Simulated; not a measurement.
**Ca_i (6-fold void) (+1) in a 48-atom cell of CaC2 (C2/c)**

Aim: the structure, spin and electronic states of Ca_i (6-fold void) in CaC2 (C2/c) with charge +1. The model is a cell of 48 host atoms with 1 Ca put in.

Program: an electronic-structure code. Level of theory: plane-wave PAW DFT, PBEsol; relaxation and single points of a defect supercell at fixed charge in a uniform background. Results are calculated unless marked as measured.

**1. The structure**

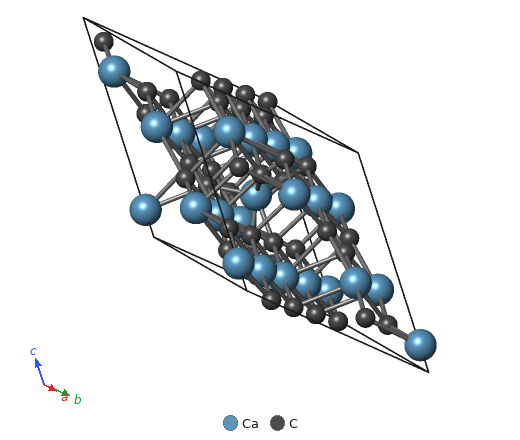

The starting structure, seen slightly off an axis (calcium blue, carbon dark grey). Some periodic images of atoms are drawn too.

The cell holds 49 atoms: 17 Ca and 32 C. Cell: a = 11.777 Å, b = 9.273 Å, c = 11.777 Å, α = 104.5°, β = 139.4°, γ = 93.2°. It derives from CaC2 (space group C2/c). Nearest the centre at fractional (0.287, 0.372, 0.288): Ca49 at 0.00 Å, C17 at 2.15 Å, C44 at 2.16 Å, C45 at 2.18 Å, C33 at 2.19 Å, Ca9 at 2.35 Å, Ca11 at 2.35 Å, Ca15 at 2.57 Å. The cell carries charge +1.

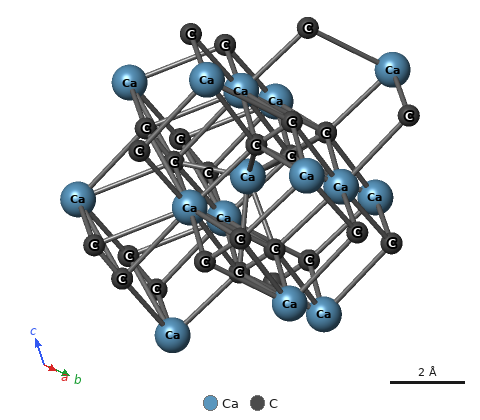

The atoms within 5 Å of the centre.

The host's dielectric constants go in as inputs: principal values (3.78, 4.25, 4.30) for the electrons alone, principal values (8.72, 9.07, 9.94) with the ions, computed on the host (DFPT, PBEsol).

The cell's shortest repeat is 8.2 Å.

The run is spin-polarised, with the moment locked to 1 μB.

**2. Relaxation, PBEsol**

Each atom starts 0.03 Å or so off its site in a random direction. Forces are taken at one point at (¼, ¼, ¼). The cell holds 1 electron fewer than the neutral one, with a uniform background that keeps it neutral on the whole. The electron count is odd, so at least one spin is unpaired; this run locks the moment at 1 μB.

File qp1_M1.relax/input.yaml:

```yaml
crystal:
  lattice:
    - [-8.61654794, 4.08412913, 6.91167596]
    - [4.42274593, -4.08412913, 7.05344476]
    - [8.61654794, 4.08412913, -6.91167596]
  atoms:
    - { symbol: Ca, position: [0.03900791, 0.125, 0.41400791] }
    - { symbol: Ca, position: [0.03900791, 0.625, 0.91400791] }
    - { symbol: Ca, position: [0.28900791, 0.375, 0.91400791] }
    - { symbol: Ca, position: [0.28900791, 0.875, 0.41400791] }
    - { symbol: Ca, position: [0.53900791, 0.125, 0.91400791] }
    - { symbol: Ca, position: [0.53900791, 0.625, 0.41400791] }
    - { symbol: Ca, position: [0.78900791, 0.375, 0.41400791] }
    - { symbol: Ca, position: [0.78900791, 0.875, 0.91400791] }
    - { symbol: Ca, position: [0.21099209, 0.125, 0.08599209] }
    - { symbol: Ca, position: [0.21099209, 0.625, 0.58599209] }
    - { symbol: Ca, position: [0.46099209, 0.375, 0.58599209] }
    - { symbol: Ca, position: [0.46099209, 0.875, 0.08599209] }
    - { symbol: Ca, position: [0.71099209, 0.125, 0.58599209] }
    - { symbol: Ca, position: [0.71099209, 0.625, 0.08599209] }
    - { symbol: Ca, position: [0.96099209, 0.375, 0.08599209] }
    - { symbol: Ca, position: [0.96099209, 0.875, 0.58599209] }
    - { symbol: C, position: [0.21053535, 0.42292397, 0.07269636] }
    - { symbol: C, position: [0.21053535, 0.92292397, 0.57269636] }
    - { symbol: C, position: [0.46053535, 0.17292397, 0.07269636] }
    - { symbol: C, position: [0.46053535, 0.67292397, 0.57269636] }
    - { symbol: C, position: [0.71053535, 0.42292397, 0.57269636] }
    - { symbol: C, position: [0.71053535, 0.92292397, 0.07269636] }
    - { symbol: C, position: [0.96053535, 0.17292397, 0.57269636] }
    - { symbol: C, position: [0.96053535, 0.67292397, 0.07269636] }
    - { symbol: C, position: [0.14977238, 0.07707603, 0.28761138] }
    - { symbol: C, position: [0.14977238, 0.57707603, 0.78761138] }
    - { symbol: C, position: [0.39977238, 0.32707603, 0.78761138] }
    - { symbol: C, position: [0.39977238, 0.82707603, 0.28761138] }
    - { symbol: C, position: [0.64977238, 0.07707603, 0.78761138] }
    - { symbol: C, position: [0.64977238, 0.57707603, 0.28761138] }
    - { symbol: C, position: [0.89977238, 0.32707603, 0.28761138] }
    - { symbol: C, position: [0.89977238, 0.82707603, 0.78761138] }
    - { symbol: C, position: [0.10022762, 0.17292397, 0.21238862] }
    - { symbol: C, position: [0.10022762, 0.67292397, 0.71238862] }
    - { symbol: C, position: [0.35022762, 0.42292397, 0.71238862] }
    - { symbol: C, position: [0.35022762, 0.92292397, 0.21238862] }
    - { symbol: C, position: [0.60022762, 0.17292397, 0.71238862] }
    - { symbol: C, position: [0.60022762, 0.67292397, 0.21238862] }
    - { symbol: C, position: [0.85022762, 0.42292397, 0.21238862] }
    - { symbol: C, position: [0.85022762, 0.92292397, 0.71238862] }
    - { symbol: C, position: [0.03946465, 0.32707603, 0.92730364] }
    - { symbol: C, position: [0.03946465, 0.82707603, 0.42730364] }
    - { symbol: C, position: [0.28946465, 0.07707603, 0.92730364] }
    - { symbol: C, position: [0.28946465, 0.57707603, 0.42730364] }
    - { symbol: C, position: [0.53946465, 0.32707603, 0.42730364] }
    - { symbol: C, position: [0.53946465, 0.82707603, 0.92730364] }
    - { symbol: C, position: [0.78946465, 0.07707603, 0.42730364] }
    - { symbol: C, position: [0.78946465, 0.57707603, 0.92730364] }
    - { symbol: Ca, position: [0.287494, 0.371825, 0.288225] }
  host:
    repeats: [1, 1, 1]
    atoms:
      - { symbol: Ca, position: [0.03900791, 0.125, 0.41400791] }
      - { symbol: Ca, position: [0.03900791, 0.625, 0.91400791] }
      # ... 46 more atoms of the perfect host
total_charge: 1
basis:
  ecutwfc: 420
  xc_grid: 2
hamiltonian:
  xc: pbesol
kpoints:
  mp_grid: { grid: [1, 1, 1], shift: [0.25, 0.25, 0.25] }
magnetization:
  spin_polarized: true
  initial_magnetization: 1
  spin_locking: { lock_magnetization: hard }
scf:
  occupations: { method: fixed }
  max_iter: 80
output:
  forces: true
  charged_corrections:
    epsilon: [[3.83, 0.0, 0.14], [0.0, 4.3, 0.0], [0.14, 0.0, 4.2]]
    static_epsilon: [[9.28, 0.0, -0.37], [0.0, 8.72, 0.0], [-0.37, 0.0, 9.73]]
    defect_position: [0.287494, 0.371825, 0.288225]
relax:
  f_tol: 0.02
  max_steps: 80
  random_displacement: { amplitude: 0.03, seed: 8132 }
checkpoint:
  write: "../qp1_M1.relax.run"
  compress: false
  write_wavefunctions: true
  write_every: 100000
```

On the command line:

```
$ dft run input.yaml --threads 4 --pin off --max-ram 6594MiB --backend cpu --events-out ev --progress --plain --runs-dir out
```

Numbers of over 12 decimals in the logs are rounded to 6 here.

Log:

```text
[... repeated set-up lines and file paths are left out, and long positions are rounded to six places ...]
Engine: dft, aarch64-unknown-linux-gnu
Pseudopotentials: kind: paw
Pseudopotential: Ca, paw, valence charge 10, recommended cutoff 420 eV (normal), Ca.paw
Pseudopotential: C, paw, valence charge 4, recommended cutoff 420 eV (normal), C.paw
Functional definition: PBEsol
  exchange = pbesol_x
  correlation = pbesol_c
Crystal: 49 atoms, lattice volume = 746.129 Å³
Basis set: ecut = 420 eV, 14601 PW (Γ), exchange–correlation on 160×128×160 points (8 copies of the dense FFT grid, shifted against one another)
Bands: 198, of which v1, the nominal top of the filled ones, is band 149 counted from 1 (148 counted from 0)
Symmetry: 1 space group operations
k-points: 1
Non-local potential: Ca, projectors of the file, l = 0: 3, l = 1: 2, l = 2: 2
Non-local potential: C, projectors of the file, l = 0: 2, l = 1: 2, l = 2: 1
PAW form: soft (Blöchl's): semilocal exchange-correlation on the pseudo side does not see the compensation charge
PAW frozen core: Ca, regenerated for the run's functional, and the local potential with it (the file was generated under x = pbe(κ = 0.804, μ = 0.219515), c = pbe(β = 0.066725))
PAW frozen core: C, regenerated for the run's functional, and the local potential with it (the file was generated under x = pbe(κ = 0.804, μ = 0.219515), c = pbe(β = 0.066725))
PAW one-centre angular grid: Ca, 110 points (default); XC on 64 Gauss nodes
PAW one-centre angular grid: C, 110 points (default); XC on 64 Gauss nodes
Initial density: superposition of atomic densities (chi_scale 0.1, normalization cell, long waves kept (reshape's long-wave potential 0.26 eV rms))
Starting moments: Σ|m| = 1 μB on 49 of 49 sites
Initial wavefunctions: pseudopotential atomic-orbital guess
Functional: x = pbesol(κ = 0.804, μ = 0.123457), c = pbesol(β = 0.046)
SCF iter   1: F=—  HF=-38407.531726 eV  |F-HF|=—  |Δ(HF+E_count)|=         —  Δρ=4.51e-2 (↑4.51e-2 ↓4.47e-2)  dr2=7.11e1  dr2_m=9.55e-2  M=1.000 μB ∫|m|=1.026 μB  β_m=0.30  ethr=3.10e-3  ⟨swp⟩=6.0  Hψ=1316  notcnv=0  defer=90
preconditioner: auto → Resta (q_TF=auto, 2.340 Å⁻¹)  ε∞=3.1  [insulator: Δε(μ)=0.349 eV  Ē_g=14.239 eV  n_scr=162 (ndim 8)  ℏωp=20.8 eV  f_vac=0.000  ε∞_Penn≈3.1]
spin=Collinear: Resta preconditioning applied to the charge; magnetization (m = ρ↑ − ρ↓) channel mixes plain (no charge-response kernel on spin).
SCF iter   2: F=—  HF=-38393.859339 eV  |F-HF|=—  |Δ(HF+E_count)|=    1.37e1  Δρ=2.93e-2 (↑2.89e-2 ↓2.93e-2)  dr2=2.34e1  dr2_m=2.27e-2  M=1.000 μB ∫|m|=1.023 μB  β_m=0.49  ethr=3.10e-3  ⟨swp⟩=4.0  Hψ=703  notcnv=0  defer=93
SCF iter   3: F=—  HF=-38386.512952 eV  |F-HF|=—  |Δ(HF+E_count)|=    7.35e0  Δρ=8.29e-3 (↑8.27e-3 ↓8.29e-3)  dr2=2.38e0  dr2_m=1.88e-3  M=1.000 μB ∫|m|=1.066 μB  β_m=0.51  ethr=3.10e-3  ⟨swp⟩=4.0  Hψ=733  notcnv=0  defer=92
SCF iter   4: F=—  HF=-38386.005259 eV  |F-HF|=—  |Δ(HF+E_count)|=   5.08e-1  Δρ=2.93e-3 (↑2.93e-3 ↓2.93e-3)  dr2=2.50e-1  dr2_m=3.68e-4  M=1.000 μB ∫|m|=1.064 μB  β_m=0.71  ethr=8.00e-4  ⟨swp⟩=4.0  Hψ=496  notcnv=0  defer=92
SCF iter   5: F=—  HF=-38386.014930 eV  |F-HF|=—  |Δ(HF+E_count)|=   9.67e-3  Δρ=1.08e-3 (↑1.08e-3 ↓1.02e-3)  dr2=4.28e-2  dr2_m=1.28e-4  M=1.000 μB ∫|m|=1.074 μB  β_m=0.67  ethr=8.41e-5  ⟨swp⟩=3.0  Hψ=944  notcnv=0  defer=95
SCF iter   6: F=—  HF=-38386.010642 eV  |F-HF|=—  |Δ(HF+E_count)|=   4.29e-3  Δρ=4.28e-4 (↑4.28e-4 ↓4.06e-4)  dr2=6.08e-3  dr2_m=1.39e-5  M=1.000 μB ∫|m|=1.078 μB  β_m=0.74  ethr=1.44e-5  ⟨swp⟩=3.0  Hψ=598  notcnv=0  defer=95
SCF iter   7: F=—  HF=-38386.011497 eV  |F-HF|=—  |Δ(HF+E_count)|=   8.55e-4  Δρ=1.53e-4 (↑1.53e-4 ↓1.48e-4)  dr2=8.72e-4  dr2_m=1.46e-6  M=1.000 μB ∫|m|=1.080 μB  β_m=0.73  ethr=2.05e-6  ⟨swp⟩=2.0  Hψ=563  notcnv=0  defer=95
SCF iter   8: F=—  HF=-38386.011618 eV  |F-HF|=—  |Δ(HF+E_count)|=   1.21e-4  Δρ=7.43e-5 (↑7.09e-5 ↓7.43e-5)  dr2=2.11e-4  dr2_m=4.58e-7  M=1.000 μB ∫|m|=1.080 μB  β_m=0.70  ethr=2.93e-7  ⟨swp⟩=2.0  Hψ=475  notcnv=0  defer=95
SCF iter   9: F=—  HF=-38386.011624 eV  |F-HF|=—  |Δ(HF+E_count)|=   6.77e-6  Δρ=1.87e-5 (↑1.87e-5 ↓1.71e-5)  dr2=1.26e-5  dr2_m=1.02e-7  M=1.000 μB ∫|m|=1.081 μB  β_m=0.72  ethr=7.11e-8  ⟨swp⟩=2.0  Hψ=475  notcnv=0  defer=95
SCF iter  10: F=-38386.011627 eV  HF=-38386.011629 eV  |F-HF|=1.25e-6  |Δ(HF+E_count)|=   4.36e-6  Δρ=7.88e-6 (↑7.88e-6 ↓7.57e-6)  dr2=2.45e-6  dr2_m=9.90e-9  M=1.000 μB ∫|m|=1.081 μB  ethr=3.37e-9  ⟨swp⟩=4.0  Hψ=1034  notcnv=0
SCF 1 converged in 10 iterations: F = -38386.011627 eV  dr2 = 2.45e-6
  greatest PAW one-centre occupation: 0.996 electrons in one spin orbital (limit 2), on the Ca atom at site 48 (counted from 0), in its partial waves of l = 0
relax step   1: F+E_penalty+E_count = -38386.01162740 eV  Δ(F+E_penalty+E_count) = +0.000e0 eV  max|allowed force component| = 3.837e0 eV/Å  Δτ_max = 0.0000 Å  (10 SCF iters, dr2 threshold 1.00e-5 eV, accepted)
[... the SCF cycles and remarks between the steps are left out from here to the last step ...]
relax step   2: F+E_penalty+E_count = -38388.56885470 eV  Δ(F+E_penalty+E_count) = -2.557e0 eV  max|allowed force component| = 1.430e0 eV/Å  Δτ_max = 0.1964 Å  (7 SCF iters, dr2 threshold 1.00e-4 eV, accepted)
relax step   3: F+E_penalty+E_count = -38389.45608840 eV  Δ(F+E_penalty+E_count) = -8.872e-1 eV  max|allowed force component| = 5.108e-1 eV/Å  Δτ_max = 0.2000 Å  (7 SCF iters, dr2 threshold 1.00e-4 eV, accepted)
relax step   4: F+E_penalty+E_count = -38389.55841356 eV  Δ(F+E_penalty+E_count) = -1.023e-1 eV  max|allowed force component| = 3.040e-1 eV/Å  Δτ_max = 0.2000 Å  (7 SCF iters, dr2 threshold 3.33e-5 eV, accepted)
relax step   5: F+E_penalty+E_count = -38389.69546072 eV  Δ(F+E_penalty+E_count) = -1.370e-1 eV  max|allowed force component| = 3.800e-1 eV/Å  Δτ_max = 0.2000 Å  (7 SCF iters, dr2 threshold 1.18e-5 eV, accepted)
relax step   6: F+E_penalty+E_count = -38389.76899608 eV  Δ(F+E_penalty+E_count) = -7.354e-2 eV  max|allowed force component| = 4.953e-1 eV/Å  Δτ_max = 0.2000 Å  (7 SCF iters, dr2 threshold 5.12e-5 eV, accepted)
relax step   7: F+E_penalty+E_count = -38389.81149962 eV  Δ(F+E_penalty+E_count) = -4.250e-2 eV  max|allowed force component| = 1.401e0 eV/Å  Δτ_max = 0.1966 Å  (6 SCF iters, dr2 threshold 1.00e-4 eV, accepted)
relax step   8: F+E_penalty+E_count = -38389.93893641 eV  Δ(F+E_penalty+E_count) = -1.274e-1 eV  max|allowed force component| = 9.941e-1 eV/Å  Δτ_max = 0.2000 Å  (6 SCF iters, dr2 threshold 1.00e-4 eV, accepted)
relax step   9: F+E_penalty+E_count = -38390.05086655 eV  Δ(F+E_penalty+E_count) = -1.119e-1 eV  max|allowed force component| = 6.442e-1 eV/Å  Δτ_max = 0.1941 Å  (6 SCF iters, dr2 threshold 1.00e-4 eV, accepted)
relax step  10: F+E_penalty+E_count = -38390.10938249 eV  Δ(F+E_penalty+E_count) = -5.852e-2 eV  max|allowed force component| = 9.315e-1 eV/Å  Δτ_max = 0.1951 Å  (6 SCF iters, dr2 threshold 1.00e-4 eV, accepted)
relax step  11: F+E_penalty+E_count = -38390.18298926 eV  Δ(F+E_penalty+E_count) = -7.361e-2 eV  max|allowed force component| = 1.411e-1 eV/Å  Δτ_max = 0.1678 Å  (7 SCF iters, dr2 threshold 1.00e-4 eV, accepted)
relax step  12: F+E_penalty+E_count = -38390.19005291 eV  Δ(F+E_penalty+E_count) = -7.064e-3 eV  max|allowed force component| = 9.458e-2 eV/Å  Δτ_max = 0.0667 Å  (8 SCF iters, dr2 threshold 1.24e-6 eV, accepted)
relax step  13: F+E_penalty+E_count = -38390.19620255 eV  Δ(F+E_penalty+E_count) = -6.150e-3 eV  max|allowed force component| = 3.052e-2 eV/Å  Δτ_max = 0.0351 Å  (7 SCF iters, dr2 threshold 5.59e-7 eV, accepted)
SCF iter   1: F=—  HF=-38390.198048 eV  |F-HF|=—  |Δ(HF+E_count)|=         —  Δρ=4.57e-4 (↑4.57e-4 ↓4.45e-4)  dr2=3.92e-3  dr2_m=2.25e-5  M=1.000 μB ∫|m|=1.059 μB  β_m=0.30  ethr=1.07e-5  ⟨swp⟩=5.5  Hψ=678  notcnv=0  defer=95
SCF iter   2: F=—  HF=-38390.197437 eV  |F-HF|=—  |Δ(HF+E_count)|=   6.11e-4  Δρ=2.98e-4 (↑2.98e-4 ↓2.93e-4)  dr2=1.53e-3  dr2_m=8.63e-6  M=1.000 μB ∫|m|=1.059 μB  β_m=0.53  ethr=1.32e-6  ⟨swp⟩=1.5  Hψ=415  notcnv=0  defer=95
SCF iter   3: F=—  HF=-38390.197066 eV  |F-HF|=—  |Δ(HF+E_count)|=   3.71e-4  Δρ=8.01e-5 (↑8.01e-5 ↓7.99e-5)  dr2=1.40e-4  dr2_m=2.53e-7  M=1.000 μB ∫|m|=1.060 μB  β_m=0.53  ethr=5.17e-7  ⟨swp⟩=2.0  Hψ=469  notcnv=0  defer=94
SCF iter   4: F=—  HF=-38390.197041 eV  |F-HF|=—  |Δ(HF+E_count)|=   2.52e-5  Δρ=2.29e-5 (↑2.28e-5 ↓2.29e-5)  dr2=1.06e-5  dr2_m=7.04e-8  M=1.000 μB ∫|m|=1.060 μB  β_m=0.76  ethr=4.73e-8  ⟨swp⟩=2.0  Hψ=466  notcnv=0  defer=88
SCF iter   5: F=—  HF=-38390.196601 eV  |F-HF|=—  |Δ(HF+E_count)|=   4.41e-4  Δρ=7.36e-6 (↑7.36e-6 ↓6.74e-6)  dr2=1.99e-6  dr2_m=1.38e-8  M=1.000 μB ∫|m|=1.060 μB  β_m=0.71  ethr=3.58e-9  ⟨swp⟩=2.0  Hψ=469  notcnv=0  defer=88
SCF iter   6: F=—  HF=-38390.196600 eV  |F-HF|=—  |Δ(HF+E_count)|=   1.16e-7  Δρ=3.41e-6 (↑3.41e-6 ↓3.28e-6)  dr2=2.72e-7  dr2_m=2.07e-9  M=1.000 μB ∫|m|=1.060 μB  β_m=0.71  ethr=6.69e-10  ⟨swp⟩=2.0  Hψ=469  notcnv=0  defer=88
iter 7 did not close the SCF: its close was put off for a magnetic moment that had not settled (scf_convergence_deferred on its scf_iter line)
SCF iter   7: F=-38390.196600 eV  HF=-38390.196600 eV  |F-HF|=1.09e-9  |Δ(HF+E_count)|=  1.24e-10  Δρ=1.31e-6 (↑1.31e-6 ↓1.23e-6)  dr2=4.01e-8  dr2_m=3.51e-10  M=1.000 μB ∫|m|=1.060 μB  β_m=0.85  ethr=3.37e-11  ⟨swp⟩=4.0  Hψ=986  notcnv=0
SCF iter   8: F=-38390.196600 eV  HF=-38390.196600 eV  |F-HF|=8.88e-10  |Δ(HF+E_count)|=   1.03e-8  Δρ=2.82e-7 (↑2.82e-7 ↓2.61e-7)  dr2=3.24e-9  dr2_m=2.21e-11  M=1.000 μB ∫|m|=1.060 μB  ethr=1.35e-11  ⟨swp⟩=1.0  Hψ=873  notcnv=0
SCF 14 converged in 8 iterations: F = -38390.196600 eV  dr2 = 3.24e-9
relax step  14: F+E_penalty+E_count = -38390.19660041 eV  Δ(F+E_penalty+E_count) = -3.979e-4 eV  max|allowed force component| = 9.555e-3 eV/Å  Δτ_max = 0.0087 Å  (8 SCF iters, accepted)
NSCF: frozen V_eff on 1 k-points
the band table was solved once a step of the walk had ended and its energy, with any forces and stress, was formed, with the checks that follow a solve (1986 applications of the Hamiltonian). They found nothing against the state; [...]
SCF converged after 8 iterations
Stability checked in part: among states of this total moment the steps that led to this state did not find it unstable. No probe was made; neither looks for a lower state of another moment (fixed_total_moment; see scf.lower_state_search)
Magnetization: 1.0000 μB (149.0000 up, 148.0000 down)
Absolute magnetization: 1.0617 μB (∫|ρ↑−ρ↓|, with the PAW one-centre terms)
Spin contamination: 0.0007 ħ² per cell (⟨S²⟩ above its minimum at these occupations)
Per-site moments (μB) at R_I (Å): [(0.00273556, 1.030437), (0.022225, 1.048287), (0.00346844, 1.012920), [... 46 left out ...]
Free energy (F): -38390.196600 eV
Harris-Foulkes:  -38390.196600 eV  (|F-HF|=8.88e-10)
Internal energy: -38390.196600 eV  (E = F + TS)
E sigma→0 (E₀):  -38390.196600 eV
Fermi energy:    7.652637 (↑ 7.652637, ↓ 4.996037) eV
--- Per-component energies (eV) ---
  E_band       = -2377.488904
  E_kinetic    = 7496.881435
  E_local      = -15707.273046  (includes V_loc(G=0)·N_el)
  E_nonlocal   = 1997.392150
  E_hartree    = 4946.671234
  E_xc         = -3807.342575
  E_vxc        = -4755.237033  (∫ρ·V_xc dr)
  E_paw        = -17264.266997  (= ΣΔE_a)
  E_vpaw       = -1302.594921  (= ΣTr[D̂ρ^β])
  E_aug_tail   = 0.000129  (compensation charges beyond the density's cutoff)
  E_ewald      = -16054.953651
  E_core_change = 2.694720  (= ΣΔE_core)
  E_smearing   = -0.000000  (= −TS)
  E_closure    = 0.000000  (closes the sum)
  E_deformation_potential = 15.119546  (in the stress; not in F)
  Σ components = -38390.196600   (vs F -38390.196600, Δ=0.00e0)
--- Forces (eV/Å), atoms counted from 1 ---
  atom   1  Ca     0.00083817    -0.00116676     0.00128432
  atom   2  Ca    -0.00434130     0.00252217    -0.00165748
  [... 3 atoms left out ...]
  atom   6  Ca    -0.00748808    -0.00024445    -0.00543627
  [... 2 atoms left out ...]
  atom   9  Ca     0.00328272     0.00200173     0.00533940
  [... 1 atom left out ...]
  atom  11  Ca     0.00377463    -0.00285297     0.00163899
  [... 3 atoms left out ...]
  atom  15  Ca     0.00737582     0.00125009     0.00100671
  [... 1 atom left out ...]
  atom  17  C     -0.00086022    -0.00143209     0.00388003
  [... 15 atoms left out ...]
  atom  33  C      0.00022579    -0.00022502    -0.00016328
  [... 7 atoms left out ...]
  atom  41  C      0.00173226    -0.00443642    -0.00460471
  [... 2 atoms left out ...]
  atom  44  C      0.00251099    -0.00108636     0.00150339
  atom  45  C      0.00074492     0.00605324     0.00854856
  [... 3 atoms left out ...]
  atom  49  Ca     0.00004235     0.00398703     0.00021986
  max |Σ_I F_I| component: 1.28e-5 eV/Å
--- Charged-cell corrections in eV (Makov–Payne, q = +1.000 e, ε = [[9.280, 0.000, -0.370], [0.000, 8.720, 0.000], [-0.370, 0.000, 9.730]]) ---
  F (periodic)     = -38390.196600  (uncorrected; the corrections below are reported, never added to it)
  E_corr1          = +0.240579  (monopole, q²α_M/2ε̄L, of the cell on which ε is isotropic)
  F Makov-Payne    = -38389.956022  (F + E_corr1; no measured alignment; for a localised charge, not one spread in a band: unchecked)
  no potential alignment in this run, which stands beside a crystal: run the host's input off dft write-host-input, and read the two finished runs by dft place-levels (neither reads a slab, a wire or a sheet, whose cell leaves a vacuum)
--- Band table (eV) ---
  k-point 0 ↑: bands = ["-33.3141", "-33.3045", "-33.2952", "-33.2305", [... 190 left out ...] "11.7156", "11.7828", "11.8156", "11.9091"]
  k-point 0 ↓: bands = ["-33.2960", "-33.2928", "-33.2633", "-33.2185", [... 190 left out ...] "11.7425", "11.8107", "11.8492", "11.9293"]
--- Relaxed structure (14 steps of the walk, 14 accepted, 0 SCFs on fresh bases) ---
  F+E_penalty+E_count = -38390.19660041 eV   max|allowed force component| = 9.555e-3 eV/Å
  atoms:
    - { symbol: Ca, position: [0.041524, 0.126216, 0.411046] }
    - { symbol: Ca, position: [0.026005, 0.606323, 0.891382] }
    [... 3 atoms left out ...]
    - { symbol: Ca, position: [0.622540, 0.664315, 0.464659] }
    [... 2 atoms left out ...]
    - { symbol: Ca, position: [0.224425, 0.114325, 0.097616] }
    [... 1 atom left out ...]
    - { symbol: Ca, position: [0.476224, 0.388102, 0.611604] }
    [... 3 atoms left out ...]
    - { symbol: Ca, position: [0.879606, 0.330241, 0.038207] }
    [... 1 atom left out ...]
    - { symbol: C, position: [0.109254, 0.345217, -0.065680] }
    [... 15 atoms left out ...]
    - { symbol: C, position: [0.133159, 0.220530, 0.246531] }
    [... 7 atoms left out ...]
    - { symbol: C, position: [-0.001167, 0.299438, 0.925137] }
    [... 2 atoms left out ...]
    - { symbol: C, position: [0.393241, 0.649081, 0.568852] }
    - { symbol: C, position: [0.512483, 0.368169, 0.412103] }
    [... 3 atoms left out ...]
    - { symbol: Ca, position: [0.251059, 0.497259, 0.251490] }
```

Run time: 2.9 min. Hardware: 4 threads of Arm Neoverse V2, shared host; peak memory 1.9 GiB.

(Continued in part 2 of 2.)

[Logs are printed without paths, hosts, clocks, repeated set-up lines and the standing remarks that a program may print on its own settings, such as how far it seeks lower states.]

[Hosts, paths, dates, database ids (printed as entryN), source tags and the programs' standing remarks are cut or masked in the printed files.]

[A defect's name tells the site on which it was built; relaxed atoms can leave that site.]

[For some hosts the program warned that the k-mesh of the response run may be too coarse for force constants and the static dielectric constant; such warnings are not shown here.]
